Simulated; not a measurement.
**B3 (quartet): PBE-QIDH, RPA-PBE over a scan of the distance B1–B2, 6-31G**

Aim: run B3 (quartet) with these functionals over a scan of the distance B1–B2, and hold them against the top wave-function level at the same points.

Program: an electronic-structure code, Gaussian basis. Level of theory: 6-31G, all electrons in the functionals, frozen cores in the correlation of double hybrids and RPA. These are calculated values, not measurements.

The runs, in order: PBE-QIDH, RPA-PBE, at 1.244 Å; 1.336 Å; 1.522 Å; 1.655 Å; 1.858 Å; 2.099 Å; 2.428 Å; 2.843 Å; 3.343 Å; 4.084 Å; 5.204 Å.

4 further runs of the same task are left out: 1 for a known fault of the program, 3 that didn't finish. Runs told in other sessions of the task aren't counted.

### Step 1. What is computed

The geometry derives from a PBE0/def2-TZVP stationary point (not a proven minimum). One bond is set to the value named and the two fragments are kept rigid.

3 atoms, charge 0, spin multiplicity 4.

Atoms are counted from 1 here; the program's logs count them from 0.

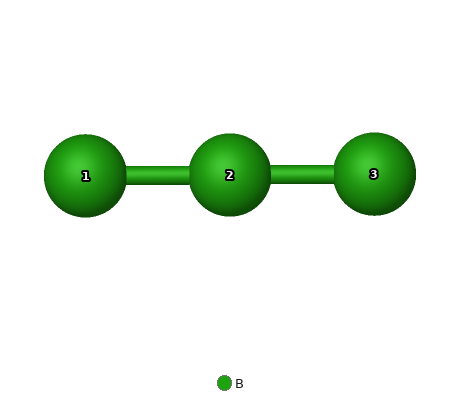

The structure; boron green; atoms are numbered from 1 in the order of the file.

No dispersion term is added.

The geometry shown and the zero of energy belong to the point 1.522 Å. The yardstick, FCI, and other wave-function levels (R restricted, U unrestricted, valence and pair active spaces) come from earlier runs.

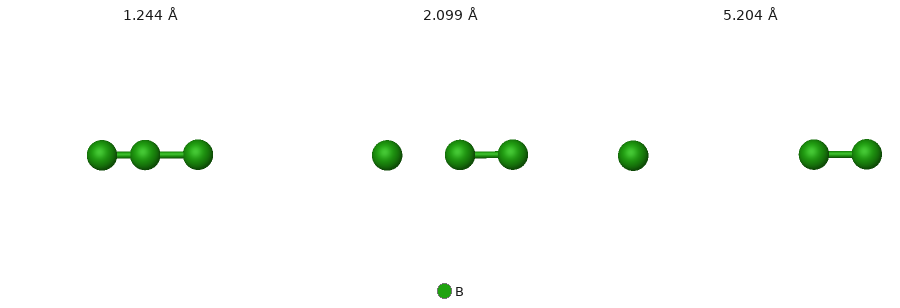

Three points of the scan; sticks are drawn by distance.

### Step 2. PBE-QIDH, 1.244 Å

The input, in.yaml:

```yaml
crystal:
  periodic: [false, false, false]
  atoms:
    - {symbol: B, position_ang: [0.000000, 0.000000, -1.336500]}
    - {symbol: B, position_ang: [0.000000, 0.000000, -0.092500]}
    - {symbol: B, position_ang: [0.000000, 0.000000, 1.429000]}
basis:
  gaussian: {orbitals: 6-31G}
magnetization: {spin_polarized: true, initial_magnetization: 3}
hamiltonian: {xc: {name: PBE-QIDH}}
correlation: {electrons: outside_noble_gas}
```

Run with:

```bash
$ dft run in.yaml --threads 1 --pin off --events-out ev --progress --plain --max-ram 2560MiB --backend cpu
```

The log of the run:

```text
Functional definition: PBE-QIDH
  name "PBE-QIDH"
  cite "Brémond, Sancho-García, Pérez-Jiménez & Adamo, J. Chem. Phys. 141, 031101 (2014) doi:10.1063/1.4890314"
  cite "Perdew, Burke & Ernzerhof, Phys. Rev. Lett. 77, 3865 (1996) doi:10.1103/PhysRevLett.77.3865"
  parameter a = 3^(-1/3)
  parameter c = 1/3
  exchange = (1 - a)*pbe_x + a*exact_x
  correlation = (1 - c)*pbe_c + c*(mp2_os + mp2_ss)
378 factors; integrals over basis functions are off by at most 1.0e-4 eV
mean field evaluation 1: about -2009.0697 eV, gradient 1.6e1 eV
mean field evaluation 2: about -2009.0861 eV, gradient 1.6e1 eV
mean field evaluation 4: about -2011.0626 eV, gradient 2.7e0 eV
mean field evaluation 8: about -2011.1532 eV, gradient 1.4e-1 eV
mean field evaluation 16: about -2011.1672 eV, gradient 8.3e-4 eV
mean field evaluation 32: about -2010.4946 eV, gradient 4.7e0 eV
mean field -2011.16722201 eV, -73.9090321909 hartree, gradient 9.1e-6 eV, S^2 3.852631; 4 other end points of the search recorded, 0 dependent functions left out
3 core orbitals not correlated: weight in the atoms' cores, before any rotation towards them, 1.000 or more for the frozen orbitals, at most 0.000 for the correlated occupied ones
reference -2011.16723082 eV, -73.9090325145 hartree; 6, 3 occupied and 18, 21 virtual orbitals, 378 factors
second order -3.46049238 eV of doubles, -0.00000000 eV of singles
Total energy: -2012.32072828 eV, -73.9514227643 hartree
```

Wall time 1.5 s (1 thread of AMD EPYC 7R13, shared host).

From the report: ⟨S²⟩ of the determinant 3.853 (pure quartet: 3.75).

### Step 3. PBE-QIDH, 1.336 Å

The input, in.yaml:

```yaml
crystal:
  periodic: [false, false, false]
  atoms:
    - {symbol: B, position_ang: [0.000000, 0.000000, -1.397833]}
    - {symbol: B, position_ang: [0.000000, 0.000000, -0.061833]}
    - {symbol: B, position_ang: [0.000000, 0.000000, 1.459667]}
basis:
  gaussian: {orbitals: 6-31G}
magnetization: {spin_polarized: true, initial_magnetization: 3}
hamiltonian: {xc: {name: PBE-QIDH}}
correlation: {electrons: outside_noble_gas}
```

The command is unchanged.

The log of the run, cut to the lines that bear on the results:

```text
Functional definition: PBE-QIDH
  name "PBE-QIDH"
  cite "Brémond, Sancho-García, Pérez-Jiménez & Adamo, J. Chem. Phys. 141, 031101 (2014) doi:10.1063/1.4890314"
  cite "Perdew, Burke & Ernzerhof, Phys. Rev. Lett. 77, 3865 (1996) doi:10.1103/PhysRevLett.77.3865"
[...]
378 factors; integrals over basis functions are off by at most 1.1e-4 eV
[...]
mean field -2012.43896336 eV, -73.9557678232 hartree, gradient 2.2e-6 eV, S^2 3.905381; 6 other end points of the search recorded, 0 dependent functions left out
3 core orbitals not correlated: weight in the atoms' cores, before any rotation towards them, 1.000 or more for the frozen orbitals, at most 0.000 for the correlated occupied ones
reference -2012.43897235 eV, -73.9557681536 hartree; 6, 3 occupied and 18, 21 virtual orbitals, 378 factors
second order -3.48266714 eV of doubles, -0.00000000 eV of singles
Total energy: -2013.59986139 eV, -73.9984300391 hartree
```

Run time: 1.3 s. Hardware: 1 thread of AMD EPYC 7R13, shared host.

From the report: ⟨S²⟩ of the determinant 3.905 (pure quartet: 3.75).

### Step 4. PBE-QIDH, 1.522 Å

The input, in.yaml:

```yaml
crystal:
  periodic: [false, false, false]
  atoms:
    - {symbol: B, position_ang: [0.000000, 0.000000, 1.521500]}
    - {symbol: B, position_ang: [0.000000, 0.000000, 0.000000]}
    - {symbol: B, position_ang: [0.000000, 0.000000, -1.521500]}
basis:
  gaussian: {orbitals: 6-31G}
magnetization: {spin_polarized: true, initial_magnetization: 3}
hamiltonian: {xc: {name: PBE-QIDH}}
correlation: {electrons: outside_noble_gas}
```

The command is unchanged.

The log of the run, cut to the lines that bear on the results:

```text
Functional definition: PBE-QIDH
  name "PBE-QIDH"
  cite "Brémond, Sancho-García, Pérez-Jiménez & Adamo, J. Chem. Phys. 141, 031101 (2014) doi:10.1063/1.4890314"
  cite "Perdew, Burke & Ernzerhof, Phys. Rev. Lett. 77, 3865 (1996) doi:10.1103/PhysRevLett.77.3865"
[...]
378 factors; integrals over basis functions are off by at most 1.3e-4 eV
[...]
mean field -2013.22660547 eV, -73.9847131371 hartree, gradient 1.4e-6 eV, S^2 4.024522; 13 other end points of the search recorded, 0 dependent functions left out
3 core orbitals not correlated: weight in the atoms' cores, before any rotation towards them, 1.000 or more for the frozen orbitals, at most 0.000 for the correlated occupied ones
reference -2013.22661474 eV, -73.9847134776 hartree; 6, 3 occupied and 18, 21 virtual orbitals, 378 factors
second order -3.53954964 eV of doubles, -0.00000000 eV of singles
Total energy: -2014.40646462 eV, -74.0280721609 hartree
```

It took 2.8 s on 1 thread of AMD EPYC 7R13, shared host.

From the report: ⟨S²⟩ of the determinant 4.025 (pure quartet: 3.75).

### Step 5. PBE-QIDH, 1.655 Å

The input, in.yaml:

```yaml
crystal:
  periodic: [false, false, false]
  atoms:
    - {symbol: B, position_ang: [0.000000, 0.000000, 1.610500]}
    - {symbol: B, position_ang: [0.000000, 0.000000, -0.044500]}
    - {symbol: B, position_ang: [0.000000, 0.000000, -1.566000]}
basis:
  gaussian: {orbitals: 6-31G}
magnetization: {spin_polarized: true, initial_magnetization: 3}
hamiltonian: {xc: {name: PBE-QIDH}}
correlation: {electrons: outside_noble_gas}
```

Launched as before.

The log of the run, cut to the lines that bear on the results:

```text
Functional definition: PBE-QIDH
  name "PBE-QIDH"
  cite "Brémond, Sancho-García, Pérez-Jiménez & Adamo, J. Chem. Phys. 141, 031101 (2014) doi:10.1063/1.4890314"
  cite "Perdew, Burke & Ernzerhof, Phys. Rev. Lett. 77, 3865 (1996) doi:10.1103/PhysRevLett.77.3865"
[...]
378 factors; integrals over basis functions are off by at most 1.4e-4 eV
[...]
mean field -2013.28024460 eV, -73.9866843386 hartree, gradient 2.9e-6 eV, S^2 4.276547; 8 other end points of the search recorded, 0 dependent functions left out
3 core orbitals not correlated: weight in the atoms' cores, before any rotation towards them, 1.000 or more for the frozen orbitals, at most 0.000 for the correlated occupied ones
reference -2013.28025459 eV, -73.9866847059 hartree; 6, 3 occupied and 18, 21 virtual orbitals, 378 factors
second order -2.82788839 eV of doubles, -0.00000000 eV of singles
Total energy: -2014.22288405 eV, -74.0213256997 hartree
```

It took 2.1 s on 1 thread of AMD EPYC 7R13, shared host.

From the report: ⟨S²⟩ of the determinant 4.277 (pure quartet: 3.75). The determinant of PBE-QIDH (⟨S²⟩ 4.28) is far from a pure spin state, so its energy mixes those of several spin states; that is harmless only where they are near-degenerate.

From 1.522 Å: +17.7 kJ/mol.

### Step 6. PBE-QIDH, 1.858 Å

The input, in.yaml:

```yaml
crystal:
  periodic: [false, false, false]
  atoms:
    - {symbol: B, position_ang: [0.000000, 0.000000, 1.745833]}
    - {symbol: B, position_ang: [0.000000, 0.000000, -0.112167]}
    - {symbol: B, position_ang: [0.000000, 0.000000, -1.633667]}
basis:
  gaussian: {orbitals: 6-31G}
magnetization: {spin_polarized: true, initial_magnetization: 3}
hamiltonian: {xc: {name: PBE-QIDH}}
correlation: {electrons: outside_noble_gas}
```

The command is unchanged.

The log of the run, cut to the lines that bear on the results:

```text
Functional definition: PBE-QIDH
  name "PBE-QIDH"
  cite "Brémond, Sancho-García, Pérez-Jiménez & Adamo, J. Chem. Phys. 141, 031101 (2014) doi:10.1063/1.4890314"
  cite "Perdew, Burke & Ernzerhof, Phys. Rev. Lett. 77, 3865 (1996) doi:10.1103/PhysRevLett.77.3865"
[...]
378 factors; integrals over basis functions are off by at most 1.4e-4 eV
[...]
mean field -2013.08685976 eV, -73.9795775768 hartree, gradient 1.4e-6 eV, S^2 4.175518; 5 other end points of the search recorded, 0 dependent functions left out
3 core orbitals not correlated: weight in the atoms' cores, before any rotation towards them, 1.000 or more for the frozen orbitals, at most 0.000 for the correlated occupied ones
reference -2013.08687007 eV, -73.9795779557 hartree; 6, 3 occupied and 18, 21 virtual orbitals, 378 factors
second order -2.85057632 eV of doubles, -0.00000000 eV of singles
Total energy: -2014.03706218 eV, -74.0144968716 hartree
```

Wall time 1.6 s (1 thread of AMD EPYC 7R13, shared host).

From the report: ⟨S²⟩ of the determinant 4.176 (pure quartet: 3.75).

From 1.522 Å: +35.6 kJ/mol.

### Step 7. PBE-QIDH, 2.099 Å

The input, in.yaml:

```yaml
crystal:
  periodic: [false, false, false]
  atoms:
    - {symbol: B, position_ang: [0.000000, 0.000000, 1.906500]}
    - {symbol: B, position_ang: [0.000000, 0.000000, -0.192500]}
    - {symbol: B, position_ang: [0.000000, 0.000000, -1.714000]}
basis:
  gaussian: {orbitals: 6-31G}
magnetization: {spin_polarized: true, initial_magnetization: 3}
hamiltonian: {xc: {name: PBE-QIDH}}
correlation: {electrons: outside_noble_gas}
```

Same command.

The log of the run, cut to the lines that bear on the results:

```text
Functional definition: PBE-QIDH
  name "PBE-QIDH"
  cite "Brémond, Sancho-García, Pérez-Jiménez & Adamo, J. Chem. Phys. 141, 031101 (2014) doi:10.1063/1.4890314"
  cite "Perdew, Burke & Ernzerhof, Phys. Rev. Lett. 77, 3865 (1996) doi:10.1103/PhysRevLett.77.3865"
[...]
378 factors; integrals over basis functions are off by at most 1.5e-4 eV
[...]
mean field -2012.50887661 eV, -73.9583370881 hartree, gradient 8.1e-6 eV, S^2 4.033858; 5 other end points of the search recorded, 0 dependent functions left out
3 core orbitals not correlated: weight in the atoms' cores, before any rotation towards them, 1.000 or more for the frozen orbitals, at most 0.000 for the correlated occupied ones
reference -2012.50888685 eV, -73.9583374642 hartree; 6, 3 occupied and 18, 21 virtual orbitals, 378 factors
second order -3.01920003 eV of doubles, -0.00000000 eV of singles
Total energy: -2013.51528686 eV, -73.9953219824 hartree
```

Wall time 1.3 s (1 thread of AMD EPYC 7R13, shared host).

From the report: ⟨S²⟩ of the determinant 4.034 (pure quartet: 3.75).

From 1.522 Å: +86.0 kJ/mol.

### Step 8. PBE-QIDH, 2.428 Å

The input, in.yaml:

```yaml
crystal:
  periodic: [false, false, false]
  atoms:
    - {symbol: B, position_ang: [0.000000, 0.000000, 2.125833]}
    - {symbol: B, position_ang: [0.000000, 0.000000, -0.302167]}
    - {symbol: B, position_ang: [0.000000, 0.000000, -1.823667]}
basis:
  gaussian: {orbitals: 6-31G}
magnetization: {spin_polarized: true, initial_magnetization: 3}
hamiltonian: {xc: {name: PBE-QIDH}}
correlation: {electrons: outside_noble_gas}
```

Same command.

The log of the run, cut to the lines that bear on the results:

```text
Functional definition: PBE-QIDH
  name "PBE-QIDH"
  cite "Brémond, Sancho-García, Pérez-Jiménez & Adamo, J. Chem. Phys. 141, 031101 (2014) doi:10.1063/1.4890314"
  cite "Perdew, Burke & Ernzerhof, Phys. Rev. Lett. 77, 3865 (1996) doi:10.1103/PhysRevLett.77.3865"
[...]
378 factors; integrals over basis functions are off by at most 1.5e-4 eV
[...]
mean field -2011.58914609 eV, -73.9245376147 hartree, gradient 2.2e-6 eV, S^2 3.894437; 6 other end points of the search recorded, 0 dependent functions left out
3 core orbitals not correlated: weight in the atoms' cores, before any rotation towards them, 1.000 or more for the frozen orbitals, at most 0.000 for the correlated occupied ones
reference -2011.58915594 eV, -73.9245379766 hartree; 6, 3 occupied and 18, 21 virtual orbitals, 378 factors
second order -3.26085293 eV of doubles, -0.00000000 eV of singles
Total energy: -2012.67610691 eV, -73.9644826883 hartree
```

It took 1.7 s on 1 thread of AMD EPYC 7R13, shared host.

From the report: ⟨S²⟩ of the determinant 3.894 (pure quartet: 3.75).

From 1.522 Å: +167.0 kJ/mol.

### Step 9. PBE-QIDH, 2.843 Å

The input, in.yaml:

```yaml
crystal:
  periodic: [false, false, false]
  atoms:
    - {symbol: B, position_ang: [0.000000, 0.000000, 2.402500]}
    - {symbol: B, position_ang: [0.000000, 0.000000, -0.440500]}
    - {symbol: B, position_ang: [0.000000, 0.000000, -1.962000]}
basis:
  gaussian: {orbitals: 6-31G}
magnetization: {spin_polarized: true, initial_magnetization: 3}
hamiltonian: {xc: {name: PBE-QIDH}}
correlation: {electrons: outside_noble_gas}
```

The command is unchanged.

The log of the run, cut to the lines that bear on the results:

```text
Functional definition: PBE-QIDH
  name "PBE-QIDH"
  cite "Brémond, Sancho-García, Pérez-Jiménez & Adamo, J. Chem. Phys. 141, 031101 (2014) doi:10.1063/1.4890314"
  cite "Perdew, Burke & Ernzerhof, Phys. Rev. Lett. 77, 3865 (1996) doi:10.1103/PhysRevLett.77.3865"
[...]
378 factors; integrals over basis functions are off by at most 1.5e-4 eV
[...]
mean field -2010.75587629 eV, -73.8939155144 hartree, gradient 2.9e-6 eV, S^2 4.288914; 6 other end points of the search recorded, 0 dependent functions left out
3 core orbitals not correlated: weight in the atoms' cores, before any rotation towards them, 1.000 or more for the frozen orbitals, at most 0.000 for the correlated occupied ones
reference -2010.75588627 eV, -73.8939158810 hartree; 6, 3 occupied and 18, 21 virtual orbitals, 378 factors
second order -2.82207295 eV of doubles, -0.00000000 eV of singles
Total energy: -2011.69657725 eV, -73.9284856370 hartree
```

Run time: 1.9 s. Hardware: 1 thread of AMD EPYC 7R13, shared host.

From the report: ⟨S²⟩ of the determinant 4.289 (pure quartet: 3.75). The determinant of PBE-QIDH (⟨S²⟩ 4.29) is far from a pure spin state, so its energy mixes those of several spin states; that is harmless only where they are near-degenerate.

From 1.522 Å: +261.5 kJ/mol.

### Step 10. PBE-QIDH, 3.343 Å

The input, in.yaml:

```yaml
crystal:
  periodic: [false, false, false]
  atoms:
    - {symbol: B, position_ang: [0.000000, 0.000000, 2.735833]}
    - {symbol: B, position_ang: [0.000000, 0.000000, -0.607167]}
    - {symbol: B, position_ang: [0.000000, 0.000000, -2.128667]}
basis:
  gaussian: {orbitals: 6-31G}
magnetization: {spin_polarized: true, initial_magnetization: 3}
hamiltonian: {xc: {name: PBE-QIDH}}
correlation: {electrons: outside_noble_gas}
```

The command is unchanged.

The log of the run, cut to the lines that bear on the results:

```text
Functional definition: PBE-QIDH
  name "PBE-QIDH"
  cite "Brémond, Sancho-García, Pérez-Jiménez & Adamo, J. Chem. Phys. 141, 031101 (2014) doi:10.1063/1.4890314"
  cite "Perdew, Burke & Ernzerhof, Phys. Rev. Lett. 77, 3865 (1996) doi:10.1103/PhysRevLett.77.3865"
[...]
378 factors; integrals over basis functions are off by at most 1.5e-4 eV
[...]
mean field -2010.36018511 eV, -73.8793741319 hartree, gradient 5.9e-6 eV, S^2 4.606134; 6 other end points of the search recorded, 0 dependent functions left out
3 core orbitals not correlated: weight in the atoms' cores, before any rotation towards them, 1.000 or more for the frozen orbitals, at most 0.000 for the correlated occupied ones
reference -2010.36019575 eV, -73.8793745228 hartree; 6, 3 occupied and 18, 21 virtual orbitals, 378 factors
second order -2.50746575 eV of doubles, -0.00000000 eV of singles
Total energy: -2011.19601767 eV, -73.9100904117 hartree
```

Run time: 1.9 s. Hardware: 1 thread of AMD EPYC 7R13, shared host.

From the report: ⟨S²⟩ of the determinant 4.606 (pure quartet: 3.75). The determinant of PBE-QIDH (⟨S²⟩ 4.61) is far from a pure spin state, so its energy mixes those of several spin states; that is harmless only where they are near-degenerate.

From 1.522 Å: +309.8 kJ/mol.

### Step 11. PBE-QIDH, 4.084 Å

The input, in.yaml:

```yaml
crystal:
  periodic: [false, false, false]
  atoms:
    - {symbol: B, position_ang: [0.000000, 0.000000, 3.229833]}
    - {symbol: B, position_ang: [0.000000, 0.000000, -0.854167]}
    - {symbol: B, position_ang: [0.000000, 0.000000, -2.375667]}
basis:
  gaussian: {orbitals: 6-31G}
magnetization: {spin_polarized: true, initial_magnetization: 3}
hamiltonian: {xc: {name: PBE-QIDH}}
correlation: {electrons: outside_noble_gas}
```

The command is unchanged.

The log of the run, cut to the lines that bear on the results:

```text
Functional definition: PBE-QIDH
  name "PBE-QIDH"
  cite "Brémond, Sancho-García, Pérez-Jiménez & Adamo, J. Chem. Phys. 141, 031101 (2014) doi:10.1063/1.4890314"
  cite "Perdew, Burke & Ernzerhof, Phys. Rev. Lett. 77, 3865 (1996) doi:10.1103/PhysRevLett.77.3865"
[...]
378 factors; integrals over basis functions are off by at most 1.5e-4 eV
[...]
mean field -2010.20390527 eV, -73.8736309537 hartree, gradient 2.9e-8 eV, S^2 4.729557; 5 other end points of the search recorded, 0 dependent functions left out
3 core orbitals not correlated: weight in the atoms' cores, before any rotation towards them, 1.000 or more for the frozen orbitals, at most 0.000 for the correlated occupied ones
reference -2010.20391691 eV, -73.8736313814 hartree; 6, 3 occupied and 18, 21 virtual orbitals, 378 factors
second order -2.38506466 eV of doubles, -0.00000000 eV of singles
Total energy: -2010.99893847 eV, -73.9028478846 hartree
```

Run time: 2.3 s. Hardware: 1 thread of AMD EPYC 7R13, shared host.

From the report: ⟨S²⟩ of the determinant 4.730 (pure quartet: 3.75). The determinant of PBE-QIDH (⟨S²⟩ 4.73) is far from a pure spin state, so its energy mixes those of several spin states; that is harmless only where they are near-degenerate.

From 1.522 Å: +328.8 kJ/mol.

### Step 12. PBE-QIDH, 5.204 Å

The input, in.yaml:

```yaml
crystal:
  periodic: [false, false, false]
  atoms:
    - {symbol: B, position_ang: [0.000000, 0.000000, 3.976500]}
    - {symbol: B, position_ang: [0.000000, 0.000000, -1.227500]}
    - {symbol: B, position_ang: [0.000000, 0.000000, -2.749000]}
basis:
  gaussian: {orbitals: 6-31G}
magnetization: {spin_polarized: true, initial_magnetization: 3}
hamiltonian: {xc: {name: PBE-QIDH}}
correlation: {electrons: outside_noble_gas}
```

Launched as before.

The log of the run, cut to the lines that bear on the results:

```text
Functional definition: PBE-QIDH
  name "PBE-QIDH"
  cite "Brémond, Sancho-García, Pérez-Jiménez & Adamo, J. Chem. Phys. 141, 031101 (2014) doi:10.1063/1.4890314"
  cite "Perdew, Burke & Ernzerhof, Phys. Rev. Lett. 77, 3865 (1996) doi:10.1103/PhysRevLett.77.3865"
[...]
378 factors; integrals over basis functions are off by at most 1.5e-4 eV
[...]
mean field -2010.16423209 eV, -73.8721729911 hartree, gradient 1.9e-10 eV, S^2 4.749899; 7 other end points of the search recorded, 0 dependent functions left out
3 core orbitals not correlated: weight in the atoms' cores, before any rotation towards them, 1.000 or more for the frozen orbitals, at most 0.000 for the correlated occupied ones
reference -2010.16424524 eV, -73.8721734742 hartree; 6, 3 occupied and 18, 21 virtual orbitals, 378 factors
second order -2.35890252 eV of doubles, -0.00000000 eV of singles
Total energy: -2010.95054608 eV, -73.9010694971 hartree
```

It took 7 s on 1 thread of AMD EPYC 7R13, shared host.

From the report: ⟨S²⟩ of the determinant 4.750 (pure quartet: 3.75). The determinant of PBE-QIDH (⟨S²⟩ 4.75) is far from a pure spin state, so its energy mixes those of several spin states; that is harmless only where they are near-degenerate.

From 1.522 Å: +333.4 kJ/mol.

### Step 13. RPA-PBE, 1.244 Å

The input, in.yaml:

```yaml
crystal:
  periodic: [false, false, false]
  atoms:
    - {symbol: B, position_ang: [0.000000, 0.000000, -1.336500]}
    - {symbol: B, position_ang: [0.000000, 0.000000, -0.092500]}
    - {symbol: B, position_ang: [0.000000, 0.000000, 1.429000]}
basis:
  gaussian: {orbitals: 6-31G}
magnetization: {spin_polarized: true, initial_magnetization: 3}
hamiltonian: {xc: {name: PBE}}
correlation: {method: rpa, electrons: outside_noble_gas}
```

The command is unchanged.

The log of the run, cut to the lines that bear on the results:

```text
Functional definition: PBE
  name "PBE"
  cite "Perdew, Burke & Ernzerhof, Phys. Rev. Lett. 77, 3865 (1996) doi:10.1103/PhysRevLett.77.3865"
  parent pbe
[...]
378 factors; integrals over basis functions are off by at most 1.0e-4 eV
[...]
mean field -2013.76765014 eV, -74.0045961620 hartree, gradient 5.1e-6 eV, S^2 3.752968; 12 other end points of the search recorded, 0 dependent functions left out
3 core orbitals not correlated: weight in the atoms' cores, before any rotation towards them, 1.000 or more for the frozen orbitals, at most 0.000 for the correlated occupied ones
reference -2003.99143456 eV, -73.6453268659 hartree; 6, 3 occupied and 18, 21 virtual orbitals, 378 factors
Total energy: -2010.40068891 eV, -73.8808626188 hartree
```

Wall time 2.8 s (1 thread of AMD EPYC 7R13, shared host).

From the report: ⟨S²⟩ of the determinant 3.753 (pure quartet: 3.75).

(Part 1 of 2 ends here.)
